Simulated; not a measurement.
# Counting the atoms in a cell of SrClF

SrClF in the tetragonal space group P4/nmm; a = 4.018 Å and c = 6.798 Å. This is the relaxed structure, by LDA.

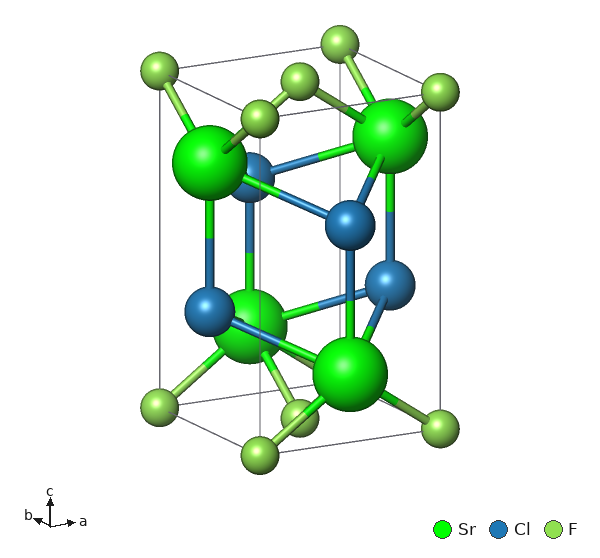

The picture shows more atoms than one cell owns: a corner is shared by eight cells, an edge by four and a face by two. That gives:

```
element        place  drawn  share of each  atoms
     Sr    on a face      4            1/2      2
     Cl    on a face      4            1/2      2
      F  at a corner      8            1/8      1
      F    on a face      2            1/2      1
```

So the cell holds 2 Sr, 2 Cl and 2 F, which is two formula units of SrClF.

Its volume is 109.76 Å³ and the atoms in it weigh 284.14 u, so the density is 284.14 × 1.6605 / 109.76 = 4.30 g/cm³.

The structure is taken as given: this run doesn't tell whether it is the form that the compound takes at room conditions.

Measured cost: 3.1 s on 1 × NVIDIA GB200 with 12 threads of Arm Neoverse V2, shared host (cell relaxation, LDA, SrClF, 6 atoms, k-mesh 7×7×4, cutoff 420 eV).
